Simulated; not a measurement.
Field-gradient calculation, with input and output: GaN

- system: GaN (P6₃mc, 4 atoms in the cell)
- method: DFT, PBE, plane-wave PAW, default files, scalar-relativistic, frozen cores, no spin polarisation

The structure derives from an entry of the Crystallography Open Database. Figures and captions count atoms from 1; the log counts them from 0 in places.

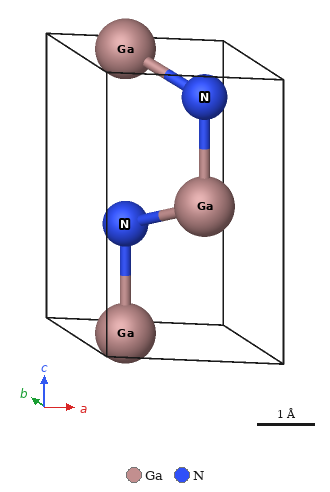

The structure (ball-and-stick view of the cell of the calculation, seen slightly off an axis). Near neighbours in the crystal (not all of them lie inside the picture): Ga has 4 N at 1.93 to 1.99 Å; N has 4 Ga at 1.93 to 1.99 Å.

Input file:
```yaml
crystal:
  lattice:
    - [3.18, 0.0, 0.0]
    - [-1.59, 2.753960784, 0.0]
    - [0.0, 0.0, 5.166]
  atoms:
    - { symbol: Ga, position: [0.3333333333, 0.6666666667, 0.0] }
    - { symbol: Ga, position: [0.6666666667, 0.3333333333, 0.5] }
    - { symbol: "N", position: [0.3333333333, 0.6666666667, 0.385] }
    - { symbol: "N", position: [0.6666666667, 0.3333333333, 0.885] }
kpoints:
  mp_grid: { grid: [12, 12, 7] }
scf:
  occupations: { method: fermi_dirac, width: 0.01 }
hamiltonian:
  xc: pbe
  pseudopotentials: { kind: paw, frozen_core: stored }
output:
  forces: true
  stress: true
  populations: true
  efg: { quadrupole_moments_barn: { Ga: 0.107, "N": 0.02044 } }
  write_density: true
  write_potential: true
  elf: true
  volumetric_format: npy
```

Run on 2 threads of Arm Neoverse N1, 54 GiB of memory available, shared host.

Run as:
```bash
dft run input.yaml --threads 2 --pin off --max-ram 4096MiB --backend cpu --events-out ev --progress --plain --runs-dir out
```

What the program printed:
```
Engine: dft, aarch64-unknown-linux-gnu
Pseudopotentials: kind: paw
Pseudopotential: Ga, paw, valence charge 13, recommended cutoff 420 eV (normal), Ga.paw
Pseudopotential: N, paw, valence charge 5, recommended cutoff 420 eV (normal), N.paw
Functional definition: PBE
  parameter kappa = 0.804
  parameter beta = 0.06672455060314922
  exchange = pbe_x(kappa = kappa, mu = beta*pi^2/3)
  correlation = pbe_c(beta = beta)
Crystal: 4 atoms, lattice volume = 45.242 Å³
Basis set: ecut = 420 eV, 881 PW (Γ), exchange–correlation on 48×48×72 points (8 copies of the dense FFT grid, shifted against one another)
Bands: 22, of which v1, the nominal top of the filled ones, is band 18 counted from 1 (17 counted from 0)
Symmetry: 12 space group operations
Space group: P63mc (ITA 186), of the structure as read, at distance tolerance 3.6e-5 Å
k-points: 76 of 1008 (time reversal used)
Non-local potential: Ga, projectors of the file, l = 0: 2, l = 1: 2, l = 2: 3, l = 3: 1
Non-local potential: N, projectors of the file, l = 0: 2, l = 1: 2, l = 2: 1
PAW form: soft (Blöchl's): semilocal exchange-correlation on the pseudo side does not see the compensation charge
PAW one-centre angular grid: Ga, 590 points (default); XC on 64 Gauss nodes
PAW one-centre angular grid: N, 110 points (default); XC on 64 Gauss nodes
Initial density: superposition of atomic densities (neutral atoms: chi_scale 0, normalization atom), corrected by the library's trained network
Initial wavefunctions: pseudopotential atomic-orbital guess
Functional: x = pbe(κ = 0.804, μ = 0.2195149727645171), c = pbe(β = 0.06672455060314922)
SCF iter   1: F=—  HF=-8335.778352 eV  |F-HF|=—  |Δ(HF+E_count)|=         —  Δρ=8.33e-4  dr2=1.57e-4  ethr=1.77e-3  ⟨swp⟩=5.3  Hψ=7025  notcnv=0
preconditioner: auto → Resta (q_TF=auto, 2.626 Å⁻¹)  ε∞=5.0  [insulator: Δε(μ)=1.925 eV  Ē_g=16.657 eV  σ=0.010 eV  W_gap=1.00  n_scr=22 (ndim 8)  ℏωp=33.1 eV  f_vac=0.010  D(μ)=0.00/eV (n_scr^D=0)  ε∞_Penn≈5.0]
SCF iter   2: F=—  HF=-8335.778992 eV  |F-HF|=—  |Δ(HF+E_count)|=   6.40e-4  Δρ=4.16e-4  dr2=3.09e-5  ethr=4.37e-7  ⟨swp⟩=2.4  Hψ=3976  notcnv=0
SCF iter   3: F=—  HF=-8335.779105 eV  |F-HF|=—  |Δ(HF+E_count)|=   1.13e-4  Δρ=1.92e-4  dr2=8.43e-6  ethr=8.58e-8  ⟨swp⟩=2.0  Hψ=3132  notcnv=0
SCF iter   4: F=—  HF=-8335.779132 eV  |F-HF|=—  |Δ(HF+E_count)|=   2.65e-5  Δρ=5.27e-5  dr2=1.02e-6  ethr=2.34e-8  ⟨swp⟩=2.0  Hψ=3000  notcnv=0
SCF iter   5: F=—  HF=-8335.779134 eV  |F-HF|=—  |Δ(HF+E_count)|=   2.17e-6  Δρ=1.87e-5  dr2=1.15e-7  ethr=2.83e-9  ⟨swp⟩=2.0  Hψ=2979  notcnv=0
SCF iter   6: F=-8335.779134 eV  HF=-8335.779134 eV  |F-HF|=2.38e-9  |Δ(HF+E_count)|=   2.72e-7  Δρ=4.97e-6  dr2=1.03e-8  ethr=2.78e-10  ⟨swp⟩=8.8  Hψ=10806  notcnv=0
SCF 1 converged in 6 iterations: F = -8335.779134 eV  dr2 = 1.03e-8
  greatest PAW one-centre occupation: 0.995 electrons in one spin orbital (limit 2), on the Ga atom at site 1 (counted from 0), in its partial waves of l = 2
```

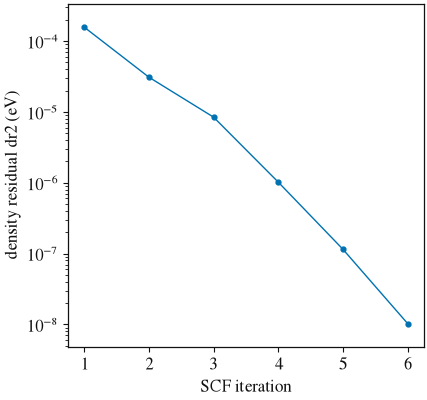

Convergence of the self-consistent field: density residual dr2 against the SCF iteration. The residual falls at every step.

```
SCF converged after 6 iterations
Free energy (F): -8335.779134 eV
Harris-Foulkes:  -8335.779134 eV  (|F-HF|=2.38e-9)
Internal energy: -8335.779134 eV  (E = F + TS)
E sigma→0 (E₀):  -8335.779134 eV
Fermi energy:    10.864046 eV
--- Per-component energies (eV) ---
  E_band       = -5.352282
  E_kinetic    = 495.457337
  E_local      = -3890.103410  (includes V_loc(G=0)·N_el)
  E_nonlocal   = 948.928484
  E_hartree    = 1791.971626
  E_xc         = -257.994097
  E_vxc        = -268.811233  (∫ρ·V_xc dr)
  E_paw        = -4240.773751  (= ΣΔE_a)
  E_vpaw       = -874.766712  (= ΣTr[D̂ρ^β])
  E_aug_tail   = 0.000023  (compensation charges beyond the density's cutoff)
  E_ewald      = -3183.265347
  E_smearing   = -0.000000  (= −TS)
  E_closure    = 0.000000  (closes the sum)
  Σ components = -8335.779134   (vs F -8335.779134, Δ=0.00e0)
--- Forces (eV/Å), atoms counted from 1 ---
  atom   1  Ga     0.00000000     0.00000000     0.44349798
  atom   2  Ga     0.00000000    -0.00000000     0.44349798
  atom   3  N     -0.00000000     0.00000000    -0.44351260
  atom   4  N     -0.00000000    -0.00000000    -0.44351260
  max |Σ_I F_I| component: 2.92e-5 eV/Å
--- Stress (GPa, compression-positive) ---
        8.685553      -0.000000      -0.000000
       -0.000000       8.685553       0.000000
       -0.000000       0.000000       5.055096
  P = ⅓ Tr σ = 7.4754 GPa (74.754 kbar)
--- PAW observables at the nuclei: V_zz in 10²¹ V/m², potentials from the cell's mean, atoms counted from 1 ---
  atom   1  Ga V_zz =    +2.754189   η = 0.0000   by run symmetry: allowed   C_q = +7.1258 MHz
            electrostatic potential = -4134.786341 V   contact ρ = none
  atom   2  Ga V_zz =    +2.754189   η = 0.0000   by run symmetry: allowed   C_q = +7.1258 MHz
            electrostatic potential = -4134.786341 V   contact ρ = none
  atom   3  N  V_zz =    -0.180498   η = 0.0000   by run symmetry: allowed   C_q = -0.0892 MHz
            electrostatic potential = -518.236073 V   contact ρ = none
  atom   4  N  V_zz =    -0.180498   η = 0.0000   by run symmetry: allowed   C_q = -0.0892 MHz
            electrostatic potential = -518.236073 V   contact ρ = none
--- Band table (eV; the first three rows and the last of 76) ---
  k-point 0: bands = ["-6.2221", "-5.3118", "-3.6432", "-3.6432", "-3.6288", "-3.5847", "-3.5847", "-3.3761", "-3.3761", "-3.2786", "-3.2786", "-2.0168", "2.8709", "8.7896", "8.7896", "9.7999", "9.7999", "9.8984", "11.8296", "14.0650", "19.1332", "19.7756"]
  k-point 1: bands = ["-6.1629", "-5.3347", "-3.6423", "-3.6423", "-3.6120", "-3.5894", "-3.5894", "-3.3694", "-3.3694", "-3.2817", "-3.2817", "-2.2272", "3.2476", "8.8376", "8.8376", "9.2627", "9.7481", "9.7481", "12.3734", "14.1131", "18.9782", "19.7961"]
  k-point 2: bands = ["-5.9997", "-5.4130", "-3.6386", "-3.6386", "-3.6017", "-3.6017", "-3.5477", "-3.3519", "-3.3519", "-3.2915", "-3.2915", "-2.6780", "4.1933", "8.0794", "8.9726", "8.9726", "9.6030", "9.6030", "13.2489", "14.2200", "18.6128", "19.1498"]
  k-point 75: bands = ["-5.1124", "-5.1124", "-3.5265", "-3.5094", "-3.5094", "-3.4673", "-3.3505", "-3.3500", "-3.3342", "-3.3342", "-1.5697", "-1.5697", "3.6407", "3.6407", "5.2817", "5.8155", "8.3799", "8.3799", "16.3612", "16.3612", "16.9304", "17.6201"]
--- Löwdin populations: 4 sites ---
  site symbol       q [e]
     0     Ga     12.2227
     1     Ga     12.2227
     2      N      5.7401
     3      N      5.7401
  spilling = 0.002068 (of n_electrons = 36.000000)
```

File populations.tsv:
```
# site	symbol	l	j	q
# orbitals = lowdin
# n_electrons = 36.000000
# spilling = 0.002068
0	Ga	0_4S	-	0.819823
0	Ga	1_4P	-	1.425042
0	Ga	2_3D	-	9.977848
1	Ga	0_4S	-	0.819823
1	Ga	1_4P	-	1.425042
1	Ga	2_3D	-	9.977848
2	N	0_2S	-	1.405528
2	N	1_2P	-	4.334545
3	N	0_2S	-	1.405528
3	N	1_2P	-	4.334545
```

File rho_z.tsv:
```
# z_ang	rho[e/angstrom^3]
# format = dft-planar-average/11
# lattice	3.180000000	0.000000000	0.000000000
# lattice	-1.590000000	2.753960784	0.000000000
# lattice	0.000000000	0.000000000	5.166000000
# sites	4
# site	31	0.000000000	1.835973856	0.000000000
# site	31	1.590000000	0.917986928	2.583000000
# site	7	0.000000000	1.835973856	1.988910000
# site	7	1.590000000	0.917986928	4.571910000
0.000000	2.226184e0
0.143500	1.791467e0
0.287000	1.059569e0
0.430500	5.381106e-1
0.574000	2.965027e-1
0.717500	2.013064e-1
0.861000	1.666993e-1
1.004500	1.657422e-1
1.148000	1.918163e-1
1.291500	2.469113e-1
1.435000	3.361017e-1
1.578500	4.600252e-1
1.722000	5.975161e-1
1.865500	7.231447e-1
2.009000	8.466084e-1
2.152500	1.042925e0
2.296000	1.440531e0
2.439500	1.991897e0
2.583000	2.226184e0
2.726500	1.791467e0
2.870000	1.059569e0
3.013500	5.381106e-1
3.157000	2.965027e-1
3.300500	2.013064e-1
3.444000	1.666993e-1
3.587500	1.657422e-1
3.731000	1.918163e-1
3.874500	2.469113e-1
4.018000	3.361017e-1
4.161500	4.600252e-1
4.305000	5.975161e-1
4.448500	7.231447e-1
4.592000	8.466084e-1
4.735500	1.042925e0
4.879000	1.440531e0
5.022500	1.991897e0
```

File v_z.tsv:
```
# z_ang	v_es[eV]	v_tot[eV]
# format = dft-planar-average/11
# xc	pbe
# density_cutoff_ev	1680
# datasets	Ga=:simpson_from_first_knot:soft	N=:simpson_from_first_knot:soft
# lattice	3.180000000	0.000000000	0.000000000
# lattice	-1.590000000	2.753960784	0.000000000
# lattice	0.000000000	0.000000000	5.166000000
# sites	4
# site	31	0.000000000	1.835973856	0.000000000
# site	31	1.590000000	0.917986928	2.583000000
# site	7	0.000000000	1.835973856	1.988910000
# site	7	1.590000000	0.917986928	4.571910000
0.000000	2.355569e0	-1.080345e1
0.143500	3.571815e0	-8.832351e0
0.287000	4.408664e0	-7.081662e0
0.430500	5.405405e0	-5.025496e0
0.574000	6.756425e0	-2.568943e0
0.717500	8.439196e0	1.072185e-2
0.861000	1.017264e1	2.032043e0
1.004500	1.140631e1	3.207772e0
1.148000	1.192424e1	3.564000e0
1.291500	1.159848e1	2.648883e0
1.435000	1.001804e1	1.889373e-1
1.578500	7.375403e0	-3.409859e0
1.722000	4.126540e0	-7.579259e0
1.865500	1.053312e0	-1.146107e1
2.009000	-9.465436e-1	-1.413950e1
2.152500	-1.504686e0	-1.517660e1
2.296000	-7.742764e-1	-1.461718e1
2.439500	7.237868e-1	-1.293928e1
2.583000	2.355569e0	-1.080345e1
2.726500	3.571815e0	-8.832351e0
2.870000	4.408664e0	-7.081662e0
3.013500	5.405405e0	-5.025496e0
3.157000	6.756425e0	-2.568943e0
3.300500	8.439196e0	1.072185e-2
3.444000	1.017264e1	2.032043e0
3.587500	1.140631e1	3.207772e0
3.731000	1.192424e1	3.564000e0
3.874500	1.159848e1	2.648883e0
4.018000	1.001804e1	1.889373e-1
4.161500	7.375403e0	-3.409859e0
4.305000	4.126540e0	-7.579259e0
4.448500	1.053312e0	-1.146107e1
4.592000	-9.465436e-1	-1.413950e1
4.735500	-1.504686e0	-1.517660e1
4.879000	-7.742764e-1	-1.461718e1
5.022500	7.237868e-1	-1.293928e1
```

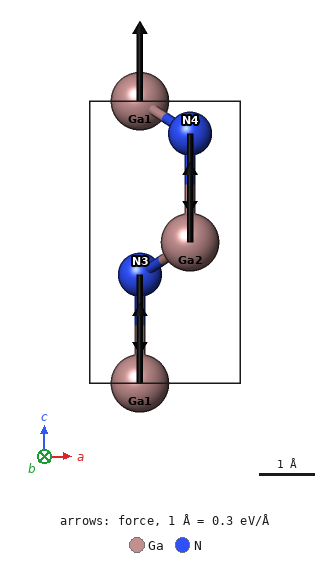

Forces on the atoms as black arrows (ball-and-stick view of the cell of the calculation, along the b axis; atoms are numbered from 1 in the order of the input). The largest act on N3, N4 (0.44 eV/Å); Ga1, Ga2 (0.44 eV/Å). The geometry is not a stationary point of this energy.

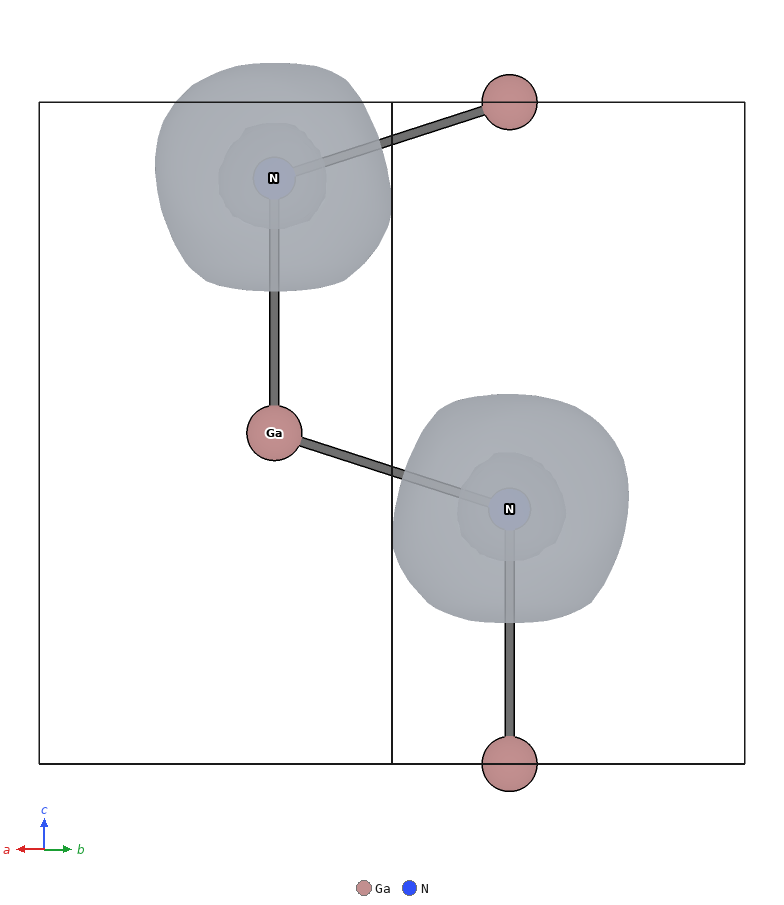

Isosurface of the electron localisation function at 0.65 (grey), seen along [110]. Only the valence region is drawn (cores and ρ < 0.01 e/Å³ removed). Sticks mark near contacts. The outline is the cell set on symmetry axes. Profiles from the grid: Ga–N (1.93 Å): the ELF is about 0.50 at the midpoint. Ga–N (1.99 Å): the ELF is about 0.45 at the midpoint. The fields are those of the smooth PAW valence density.

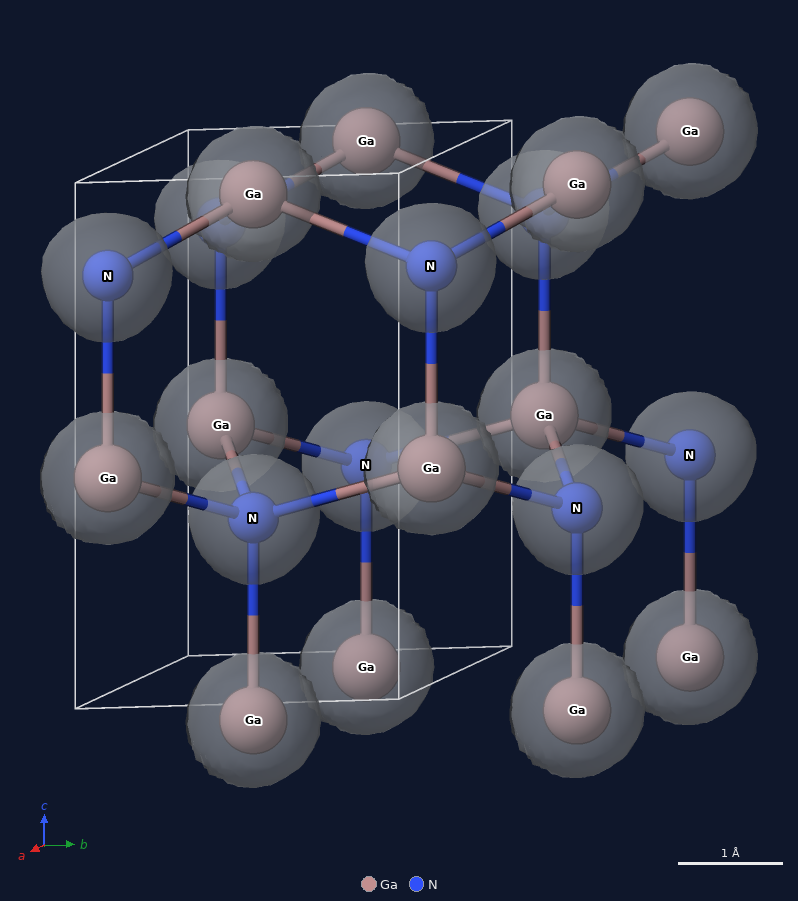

Isosurface of the valence pseudo-density at 1.5 e/Å³ (grey), seen slightly off an axis. Sticks mark near contacts. The outline is the cell set on symmetry axes. At this value the density breaks into separate islands; it holds about 60 % of the electrons treated as valence (semicore included). It is pinched off along the Ga–N (1.93 Å) and Ga–N (1.99 Å) contacts. On the grid the lowest density along these lines, outside the cores, is 0.75 e/Å³ (Ga–N, 1.93 Å) and 0.67 e/Å³ (Ga–N, 1.99 Å).

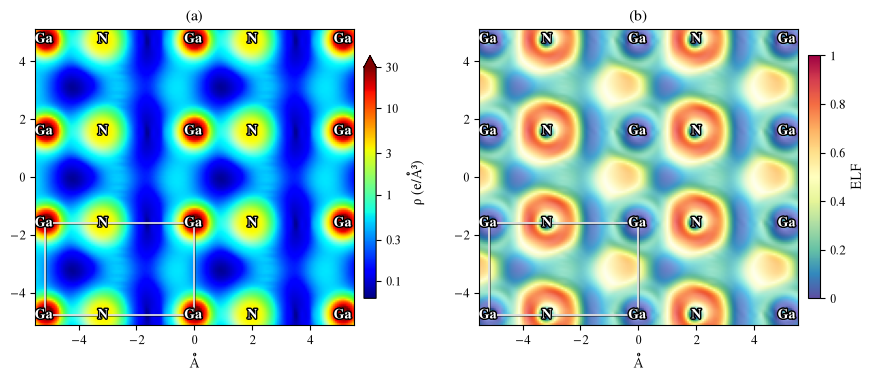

(a) valence charge density (pseudo); (b) ELF on the (11̄0) plane of the conventional cell. The section cuts through Ga and N sites. Ga–N (1.99 Å): ρ is about 0.71 e/Å³ halfway; the ELF is about 0.45 at the midpoint. Away from the nuclei the density in this plane falls to 0.06 e/Å³ at its lowest.

Results in brief:

```tsv
quantity	value
outcome	converged
space group (tolerance 0.01 Å)	P6₃mc (186)
electrons treated	36
free energy	−8335.7791 eV
Fermi energy	10.864 eV
gap on the k-point mesh	1.93 eV
pressure	7.48 GPa
field gradient V_zz (10²¹ V/m²)	Ga 2.75, Ga 2.75, N −0.18, N −0.18
largest force (length of the vector), held atoms and coordinates included	0.444 eV/Å
wall time	8.9 s (CPU time 17 s)
peak memory	0.38 GiB
```

The cell is under a pressure of 7.5 GPa at this level, so it is not at its equilibrium volume.
